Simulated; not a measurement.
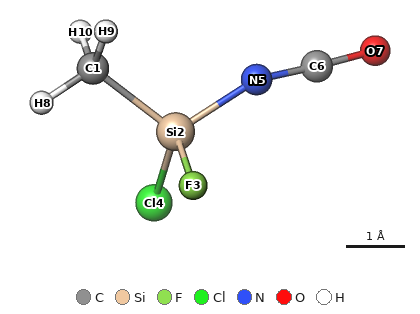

The structure as given in the input (ball-and-stick view, seen at a tilt; atoms are numbered from 1 in the order of the input).

Run report: C₂H₃ClFNOSi, molecular dynamics (part 1 of 2)

The run: molecular dynamics of C₂H₃ClFNOSi, SMILES C[Si](F)(Cl)N=C=O. Method and program: RKS r2SCAN/def2-SVP.

The geometry comes from this level: PBE0-D4/def2-TZVP. Figures and captions count atoms from 1; the log counts them from 0 in places.

**Output**
```
Functional definition: r2SCAN
  name "r2SCAN"
  cite "Furness, Kaplan, Ning, Perdew & Sun, J. Phys. Chem. Lett. 11, 8208 (2020) doi:10.1021/acs.jpclett.0c02405"
  cite "Furness, Kaplan, Ning, Perdew & Sun, J. Phys. Chem. Lett. 11, 9248 (2020) doi:10.1021/acs.jpclett.0c03077"
  parent r2scan
  parameter k0 = 0.174
  parameter k1 = 0.065
  parameter a1 = 4.9479
  exchange = r2scan_x(k0 = k0, k1 = k1, a1 = a1)
  correlation = r2scan_c
1344 factors; their error is unknown
mean field evaluation 1: about -28753.1065 eV, gradient 7.2e1 eV
mean field evaluation 2: about -28743.7567 eV, gradient 9.7e1 eV
mean field evaluation 4: about -28763.5091 eV, gradient 4.9e0 eV
mean field evaluation 8: about -28763.5700 eV, gradient 1.8e-1 eV
mean field evaluation 16: about -28763.4913 eV, gradient 3.1e-4 eV
mean field -28763.49134207 eV, -1057.0388102263 hartree, gradient 8.9e-6 eV, S^2 0.000000; 0 other end points of the search recorded, 0 dependent functions left out
the calculation of the forces begins
reference -28763.49135000 eV, -1057.0388105178 hartree; 35, 35 occupied and 86, 86 virtual orbitals, 1344 factors
md step     0: t =     0.00 fs  T =  1000.0 K  F+E_penalty+E_count = -28763.49134207 eV  E_kin = 1.034080 eV  conserved = -28762.45726208 eV  (30 SCF iters)
these checks for a lower state are left out or cut short: starts, cluster_reference, orbital_swaps, neighbouring_geometries, increment
1344 factors; their error is unknown
mean field -28763.47442055 eV, -1057.0381883721 hartree, gradient 2.0e-5 eV, S^2 0.000000; 0 other end points of the search recorded, 0 dependent functions left out
the calculation of the forces begins
reference -28763.47442850 eV, -1057.0381886640 hartree; 35, 35 occupied and 86, 86 virtual orbitals, 1344 factors
md step     1: t =     1.00 fs  T =   984.7 K  F+E_penalty+E_count = -28763.47442055 eV  E_kin = 1.018281 eV  conserved = -28762.45613949 eV  (33 SCF iters)
[... from here on the SCF iterations and repeated set-up lines of each step are left out, up to the last step ...]
md step     2: t =     2.00 fs  T =   923.3 K  F+E_penalty+E_count = -28763.40836797 eV  E_kin = 0.954816 eV  conserved = -28762.45355216 eV  (32 SCF iters)
md step     3: t =     3.00 fs  T =   851.8 K  F+E_penalty+E_count = -28763.33242093 eV  E_kin = 0.880876 eV  conserved = -28762.45154513 eV  (32 SCF iters)
md step     4: t =     4.00 fs  T =   799.3 K  F+E_penalty+E_count = -28763.27777941 eV  E_kin = 0.826590 eV  conserved = -28762.45118932 eV  (32 SCF iters)
md step     5: t =     5.00 fs  T =   772.1 K  F+E_penalty+E_count = -28763.25056392 eV  E_kin = 0.798423 eV  conserved = -28762.45214118 eV  (32 SCF iters)
md step     6: t =     6.00 fs  T =   757.3 K  F+E_penalty+E_count = -28763.23638579 eV  E_kin = 0.783121 eV  conserved = -28762.45326524 eV  (33 SCF iters)
md step     7: t =     7.00 fs  T =   738.9 K  F+E_penalty+E_count = -28763.21766143 eV  E_kin = 0.764121 eV  conserved = -28762.45354050 eV  (33 SCF iters)
md step     8: t =     8.00 fs  T =   712.4 K  F+E_penalty+E_count = -28763.18948948 eV  E_kin = 0.736714 eV  conserved = -28762.45277592 eV  (33 SCF iters)
md step     9: t =     9.00 fs  T =   687.6 K  F+E_penalty+E_count = -28763.16274350 eV  E_kin = 0.711003 eV  conserved = -28762.45174011 eV  (33 SCF iters)
md step    10: t =    10.00 fs  T =   678.1 K  F+E_penalty+E_count = -28763.15257225 eV  E_kin = 0.701167 eV  conserved = -28762.45140516 eV  (33 SCF iters)
md step    11: t =    11.00 fs  T =   688.2 K  F+E_penalty+E_count = -28763.16374876 eV  E_kin = 0.711691 eV  conserved = -28762.45205762 eV  (33 SCF iters)
md step    12: t =    12.00 fs  T =   708.4 K  F+E_penalty+E_count = -28763.18585512 eV  E_kin = 0.732497 eV  conserved = -28762.45335855 eV  (34 SCF iters)
md step    13: t =    13.00 fs  T =   719.5 K  F+E_penalty+E_count = -28763.19865506 eV  E_kin = 0.744055 eV  conserved = -28762.45459974 eV  (34 SCF iters)
md step    14: t =    14.00 fs  T =   704.6 K  F+E_penalty+E_count = -28763.18357746 eV  E_kin = 0.728663 eV  conserved = -28762.45491432 eV  (33 SCF iters)
md step    15: t =    15.00 fs  T =   660.4 K  F+E_penalty+E_count = -28763.13680329 eV  E_kin = 0.682891 eV  conserved = -28762.45391185 eV  (32 SCF iters)
md step    16: t =    16.00 fs  T =   602.1 K  F+E_penalty+E_count = -28763.07471152 eV  E_kin = 0.622631 eV  conserved = -28762.45208043 eV  (34 SCF iters)
md step    17: t =    17.00 fs  T =   556.6 K  F+E_penalty+E_count = -28763.02603207 eV  E_kin = 0.575521 eV  conserved = -28762.45051126 eV  (33 SCF iters)
md step    18: t =    18.00 fs  T =   545.8 K  F+E_penalty+E_count = -28763.01473490 eV  E_kin = 0.564433 eV  conserved = -28762.45030216 eV  (33 SCF iters)
md step    19: t =    19.00 fs  T =   572.1 K  F+E_penalty+E_count = -28763.04335140 eV  E_kin = 0.591548 eV  conserved = -28762.45180380 eV  (32 SCF iters)
md step    20: t =    20.00 fs  T =   613.5 K  F+E_penalty+E_count = -28763.08847031 eV  E_kin = 0.634402 eV  conserved = -28762.45406835 eV  (32 SCF iters)
md step    21: t =    21.00 fs  T =   638.7 K  F+E_penalty+E_count = -28763.11589992 eV  E_kin = 0.660517 eV  conserved = -28762.45538339 eV  (32 SCF iters)
md step    22: t =    22.00 fs  T =   629.7 K  F+E_penalty+E_count = -28763.10612930 eV  E_kin = 0.651121 eV  conserved = -28762.45500799 eV  (32 SCF iters)
md step    23: t =    23.00 fs  T =   591.3 K  F+E_penalty+E_count = -28763.06522164 eV  E_kin = 0.611464 eV  conserved = -28762.45375798 eV  (32 SCF iters)
md step    24: t =    24.00 fs  T =   541.9 K  F+E_penalty+E_count = -28763.01309333 eV  E_kin = 0.560411 eV  conserved = -28762.45268235 eV  (33 SCF iters)
md step    25: t =    25.00 fs  T =   497.7 K  F+E_penalty+E_count = -28762.96700644 eV  E_kin = 0.514646 eV  conserved = -28762.45236068 eV  (33 SCF iters)
md step    26: t =    26.00 fs  T =   463.2 K  F+E_penalty+E_count = -28762.93193620 eV  E_kin = 0.479028 eV  conserved = -28762.45290825 eV  (33 SCF iters)
md step    27: t =    27.00 fs  T =   430.7 K  F+E_penalty+E_count = -28762.89911095 eV  E_kin = 0.445333 eV  conserved = -28762.45377794 eV  (33 SCF iters)
md step    28: t =    28.00 fs  T =   387.5 K  F+E_penalty+E_count = -28762.85472650 eV  E_kin = 0.400706 eV  conserved = -28762.45402065 eV  (34 SCF iters)
md step    29: t =    29.00 fs  T =   330.3 K  F+E_penalty+E_count = -28762.79460169 eV  E_kin = 0.341539 eV  conserved = -28762.45306295 eV  (33 SCF iters)
these checks for a lower state are left out or cut short: starts, cluster_reference, orbital_swaps, neighbouring_geometries, increment
1344 factors; their error is unknown
mean field -28762.73302708 eV, -1057.0109426646 hartree, gradient 2.5e-5 eV, S^2 0.000000; 0 other end points of the search recorded, 0 dependent functions left out
the calculation of the forces begins
reference -28762.73303508 eV, -1057.0109429587 hartree; 35, 35 occupied and 86, 86 virtual orbitals, 1344 factors
1344 factors; their error is unknown
mean field evaluation 256: about -28762.3174 eV, gradient 1.5e1 eV
mean field -28762.73302708 eV, -1057.0109426646 hartree, gradient 2.5e-5 eV, S^2 0.000000; 1 other end points of the search recorded, 0 dependent functions left out
the calculation of the forces begins
reference -28762.73303508 eV, -1057.0109429587 hartree; 35, 35 occupied and 86, 86 virtual orbitals, 1344 factors
md step    30: t =    30.00 fs  T =   272.4 K  F+E_penalty+E_count = -28762.73302708 eV  E_kin = 0.281716 eV  conserved = -28762.45131062 eV  (33 SCF iters)
```

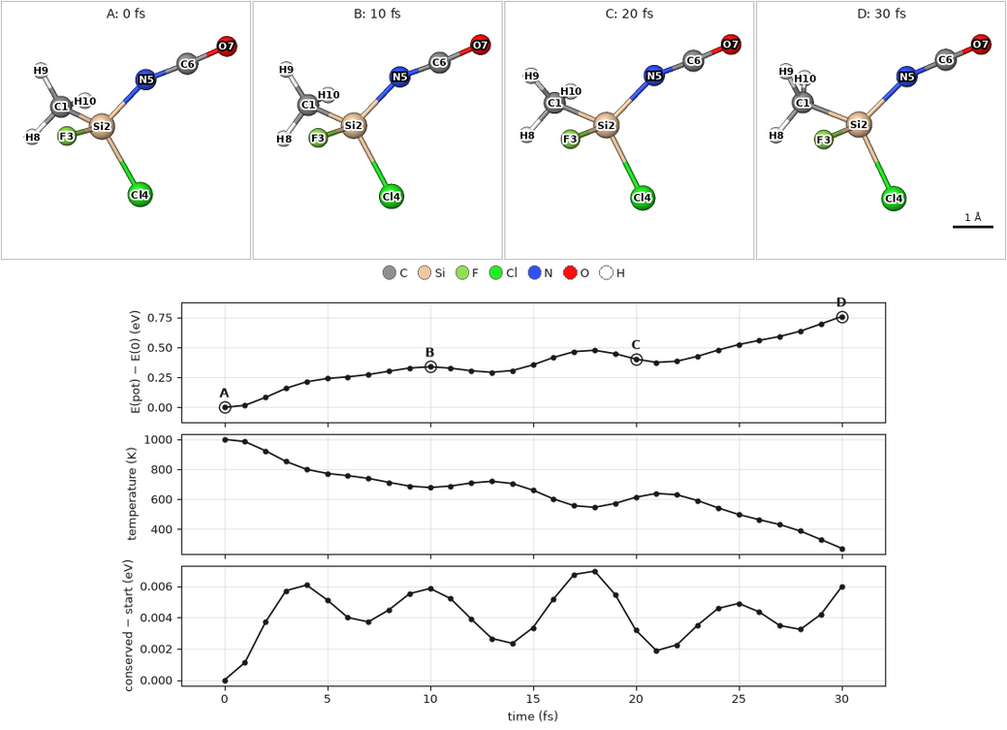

Frames of the molecular dynamics (ball-and-stick, seen at a tilt) above the curves, on which the letters mark them. The trajectory kept here has 31 frames over 30 fs. The temperature starts at 1000 K, ranges from 272 to 1000 K and averages 521 K over the second half. The potential energy ends 0.758 eV above its first value. The conserved quantity stays within 0.007 eV. After an unweighted best fit of the last frame on the first, the root-mean-square displacement is 0.31 Å, and H10 has moved furthest (0.58 Å).

```
Total energy: -28762.73303508 eV, -1057.0109429587 hartree
Atom 0 at    -1.764944    -0.339179     0.075170 Å, force     1.449625     0.927610     0.426217 eV/Å
Atom 1 at     0.156998    -0.323768     0.432852 Å, force    -1.243512    -0.990846    -1.650517 eV/Å
Atom 2 at     0.066355    -0.103067     2.007707 Å, force     0.311560     0.956036     0.953465 eV/Å
Atom 3 at     1.239241    -2.137507     0.496728 Å, force    -0.434106     0.654811    -0.551744 eV/Å
Atom 4 at     0.989384     0.845675    -0.559286 Å, force     2.014705     1.146183     0.070724 eV/Å
Atom 5 at     2.030267     1.504072    -0.781094 Å, force    -3.065517    -2.327115     1.374725 eV/Å
Atom 6 at     2.992905     2.122984    -0.949783 Å, force     0.546509     0.527560    -0.483269 eV/Å
Atom 7 at    -2.232772    -1.166044     0.630704 Å, force    -0.022630     0.261760     0.172882 eV/Å
Atom 8 at    -2.013223     0.664443     0.491964 Å, force    -0.006233    -0.470500     0.778454 eV/Å
Atom 9 at    -2.287002    -0.180737    -0.861417 Å, force     0.449598    -0.685500    -1.090938 eV/Å
Dipole moment:    -0.359690     0.167463    -0.183729 e Å
```

**Trajectory as extended XYZ (Å, eV, eV/Å), 31 frames, from step=0 to step=30**
```
10
Properties=species:S:1:pos:R:3:forces:R:3 step=0 time_fs=0.0 energy=-28763.49134 temperature=1000.0
C    -1.5469   -0.4790   -0.1408    0.2178   0.0110   0.0841
Si    0.1459   -0.3257    0.5460   -0.3644  -0.2186  -0.7877
F     0.0808    0.0284    2.0905   -0.0604   0.2505   1.1541
Cl    1.1852   -2.0713    0.3766    0.2215  -0.3714  -0.0420
N     1.0096    0.9154   -0.2197   -0.5373  -0.1935   0.1810
C     1.9909    1.4327   -0.6718    0.1427   0.1169  -0.0788
O     2.9101    1.9742   -1.1275    0.7333   0.4375  -0.3662
H    -2.1026   -1.2610    0.3801   -0.1745  -0.2189   0.1346
H    -2.0833    0.4661   -0.0280   -0.1602   0.2558   0.0219
H    -1.5065   -0.7311   -1.2022   -0.0185  -0.0693  -0.3010
10
Properties=species:S:1:pos:R:3:forces:R:3 step=1 time_fs=1.0 energy=-28763.47442 temperature=984.7
C    -1.5471   -0.4690   -0.1226    0.0612  -0.3106  -0.7304
Si    0.1410   -0.3285    0.5376    0.0179  -0.0095  -0.4303
F     0.0787    0.0226    2.0909   -0.0301   0.1969   0.8878
Cl    1.1880   -2.0743    0.3817    0.1557  -0.3307  -0.0626
N     1.0023    0.9130   -0.2341    0.6043   0.4338  -0.3080
C     2.0023    1.4415   -0.6745   -1.9474  -1.1098   0.8449
O     2.9136    1.9792   -1.1234    1.6141   0.9730  -0.7559
H    -2.0800   -1.2722    0.3893   -0.2866  -0.1296   0.1448
H    -2.0877    0.4699   -0.0437   -0.2815   0.4168   0.3051
H    -1.5327   -0.7008   -1.2023    0.0924  -0.1304   0.1045
10
Properties=species:S:1:pos:R:3:forces:R:3 step=2 time_fs=2.0 energy=-28763.40837 temperature=923.3
C    -1.5473   -0.4592   -0.1050   -0.2843  -0.5262  -1.3933
Si    0.1361   -0.3313    0.5291    0.4105   0.1909  -0.0534
F     0.0765    0.0168    2.0917    0.0019   0.1439   0.6081
Cl    1.1908   -2.0774    0.3869    0.0896  -0.2834  -0.0847
N     0.9955    0.9108   -0.2487    1.4969   0.9184  -0.6467
C     2.0122    1.4494   -0.6765   -3.5590  -2.0642   1.5028
O     2.9181    1.9848   -1.1198    2.2668   1.3738  -1.0304
H    -2.0601   -1.2847    0.3999   -0.3324   0.0475   0.0941
H    -2.0948    0.4776   -0.0565   -0.2974   0.4034   0.5447
H    -1.5580   -0.6718   -1.2015    0.2073  -0.2040   0.4588
10
Properties=species:S:1:pos:R:3:forces:R:3 step=3 time_fs=3.0 energy=-28763.33242 temperature=851.8
C    -1.5477   -0.4498   -0.0885   -0.7677  -0.5884  -1.8286
Si    0.1313   -0.3340    0.5205    0.7953   0.3770   0.3263
F     0.0744    0.0111    2.0928    0.0368   0.0968   0.3245
Cl    1.1936   -2.0805    0.3920    0.0242  -0.2264  -0.1094
N     0.9897    0.9094   -0.2637    2.0399   1.1907  -0.7988
C     2.0192    1.4556   -0.6773   -4.3569  -2.5428   1.7521
O     2.9240    1.9913   -1.1168    2.4555   1.4970  -1.0762
H    -2.0434   -1.2968    0.4114   -0.3348   0.2689   0.0125
H    -2.1048    0.4892   -0.0641   -0.2011   0.2193   0.7375
H    -1.5813   -0.6447   -1.1962    0.3089  -0.2921   0.6602
10
Properties=species:S:1:pos:R:3:forces:R:3 step=4 time_fs=4.0 energy=-28763.27778 temperature=799.3
C    -1.5487   -0.4409   -0.0735   -1.2761  -0.5251  -2.0267
Si    0.1268   -0.3365    0.5121    1.1515   0.5438   0.6919
F     0.0722    0.0054    2.0941    0.0749   0.0592   0.0458
Cl    1.1964   -2.0838    0.3971   -0.0398  -0.1586  -0.1374
N     0.9853    0.9087   -0.2792    2.2138   1.2320  -0.7686
C     2.0227    1.4598   -0.6767   -4.2181  -2.4666   1.5556
O     2.9314    1.9986   -1.1144    2.0770   1.2785  -0.8472
H    -2.0298   -1.3063    0.4231   -0.3246   0.4725  -0.0627
H    -2.1167    0.5029   -0.0647   -0.0376  -0.0501   0.8826
H    -1.6017   -0.6205   -1.1846    0.3789  -0.3857   0.6666
10
Properties=species:S:1:pos:R:3:forces:R:3 step=5 time_fs=5.0 energy=-28763.25056 temperature=772.1
C    -1.5507   -0.4325   -0.0601   -1.6896  -0.3973  -2.0034
Si    0.1227   -0.3389    0.5039    1.4592   0.6878   1.0284
F     0.0701   -0.0002    2.0955    0.1154   0.0329  -0.2198
Cl    1.1992   -2.0871    0.4022   -0.1017  -0.0812  -0.1686
N     0.9824    0.9089   -0.2953    2.0416   1.0553  -0.5817
C     2.0228    1.4620   -0.6749   -3.2510  -1.8967   0.9883
O     2.9400    2.0068   -1.1125    1.2169   0.7675  -0.3913
H    -2.0194   -1.3113    0.4341   -0.3253   0.6040  -0.1028
H    -2.1289    0.5161   -0.0568    0.1300  -0.2988   0.9745
H    -1.6184   -0.5999   -1.1666    0.4045  -0.4733   0.4764
10
Properties=species:S:1:pos:R:3:forces:R:3 step=6 time_fs=6.0 energy=-28763.23639 temperature=757.3
C    -1.5541   -0.4243   -0.0483   -1.9244  -0.2598  -1.7933
Si    0.1191   -0.3410    0.4961    1.7031   0.8063   1.3226
F     0.0681   -0.0058    2.0967    0.1567   0.0182  -0.4648
Cl    1.2020   -2.0904    0.4072   -0.1608   0.0024  -0.2024
N     0.9810    0.9098   -0.3118    1.5761   0.6970  -0.2778
C     2.0203    1.4626   -0.6722   -1.7329  -0.9986   0.2025
O     2.9493    2.0153   -1.1109    0.0992   0.0973   0.1776
H    -2.0121   -1.3104    0.4441   -0.3486   0.6309  -0.0931
H    -2.1399    0.5264   -0.0395    0.2515  -0.4506   1.0058
H    -1.6313   -0.5838   -1.1440    0.3801  -0.5430   0.1230
10
Properties=species:S:1:pos:R:3:forces:R:3 step=7 time_fs=7.0 energy=-28763.21766 temperature=738.9
C    -1.5591   -0.4164   -0.0379   -1.9487  -0.1533  -1.4721
Si    0.1160   -0.3429    0.4887    1.8752   0.8975   1.5659
F     0.0661   -0.0114    2.0977    0.1968   0.0145  -0.6823
Cl    1.2048   -2.0936    0.4122   -0.2161   0.0878  -0.2376
N     0.9806    0.9112   -0.3285    0.9069   0.2178   0.0906
C     2.0165    1.4625   -0.6694   -0.0058   0.0223  -0.6290
O     2.9587    2.0240   -1.1091   -1.0238  -0.5801   0.7352
H    -2.0082   -1.3036    0.4533   -0.3943   0.5453  -0.0331
H    -2.1485    0.5324   -0.0127    0.3008  -0.4711   0.9733
H    -1.6405   -0.5730   -1.1203    0.3091  -0.5806  -0.3110
10
Properties=species:S:1:pos:R:3:forces:R:3 step=8 time_fs=8.0 energy=-28763.18949 temperature=712.4
C    -1.5656   -0.4085   -0.0288   -1.7809  -0.1146  -1.1676
Si    0.1136   -0.3445    0.4819    1.9749   0.9604   1.7545
F     0.0642   -0.0170    2.0983    0.2340   0.0205  -0.8666
Cl    1.2074   -2.0969    0.4171   -0.2667   0.1701  -0.2728
N     0.9808    0.9128   -0.3451    0.1693  -0.2954   0.4602
C     2.0126    1.4624   -0.6671    1.6069   0.9724  -1.3589
O     2.9675    2.0323   -1.1069   -1.9646  -1.1503   1.1920
H    -2.0080   -1.2915    0.4621   -0.4516   0.3650   0.0644
H    -2.1542    0.5340    0.0235    0.2737  -0.3601   0.8807
H    -1.6468   -0.5677   -1.0996    0.2049  -0.5680  -0.6860
10
Properties=species:S:1:pos:R:3:forces:R:3 step=9 time_fs=9.0 energy=-28763.16274 temperature=687.6
C    -1.5735   -0.4008   -0.0205   -1.4809  -0.1775  -1.0181
Si    0.1119   -0.3457    0.4757    2.0070   0.9952   1.8882
F     0.0625   -0.0225    2.0985    0.2672   0.0349  -1.0136
Cl    1.2101   -2.1002    0.4219   -0.3113   0.2452  -0.3066
N     0.9812    0.9141   -0.3614   -0.4657  -0.7382   0.7665
C     2.0100    1.4630   -0.6659    2.8339   1.6917  -1.8830
O     2.9751    2.0399   -1.1040   -2.6230  -1.5507   1.5030
H    -2.0121   -1.2759    0.4716   -0.4990   0.1344   0.1727
H    -2.1573    0.5320    0.0681    0.1868  -0.1487   0.7378
H    -1.6511   -0.5678   -1.0854    0.0848  -0.4862  -0.8468
10
Properties=species:S:1:pos:R:3:forces:R:3 step=10 time_fs=10.0 energy=-28763.15257 temperature=678.1
C    -1.5826   -0.3932   -0.0131   -1.1365  -0.3511  -1.0750
Si    0.1109   -0.3466    0.4701    1.9792   1.0035   1.9691
F     0.0609   -0.0281    2.0982    0.2959   0.0561  -1.1211
Cl    1.2126   -2.1033    0.4267   -0.3491   0.3099  -0.3378
N     0.9812    0.9150   -0.3772   -0.8343  -1.0138   0.9601
C     2.0097    1.4651   -0.6662    3.4715   2.0616  -2.1419
O     2.9811    2.0465   -1.1002   -2.9594  -1.7552   1.6536
H    -2.0210   -1.2591    0.4827   -0.5079  -0.0813   0.2537
H    -2.1586    0.5287    0.1198    0.0798   0.0978   0.5565
H    -1.6546   -0.5726   -1.0793   -0.0393  -0.3276  -0.7172
10
Properties=species:S:1:pos:R:3:forces:R:3 step=11 time_fs=11.0 energy=-28763.16375 temperature=688.2
C    -1.5927   -0.3859   -0.0066   -0.8423  -0.5936  -1.2428
Si    0.1106   -0.3471    0.4652    1.9005   0.9893   1.9995
F     0.0594   -0.0336    2.0973    0.3196   0.0829  -1.1889
Cl    1.2150   -2.1064    0.4313   -0.3793   0.3626  -0.3653
N     0.9807    0.9151   -0.3923   -0.8394  -1.0652   1.0218
C     2.0121    1.4687   -0.6683    3.4130   2.0198  -2.1198
O     2.9853    2.0522   -1.0954   -2.9646  -1.7571   1.6452
H    -2.0348   -1.2430    0.4962   -0.4523  -0.2164   0.2697
H    -2.1592    0.5263    0.1768    0.0088   0.2866   0.3424
H    -1.6585   -0.5806   -1.0801   -0.1640  -0.1088  -0.3620
```

Time and hardware: the run behind this (10 atoms in its input) took 1.8 min of wall time on 2 threads of AMD EPYC 7R13. Command: `dft run in.yaml --threads 2 --pin off --events-out ev --progress --plain --max-ram 32768MiB --backend cpu`. The host was shared with other jobs. The program was a development build.
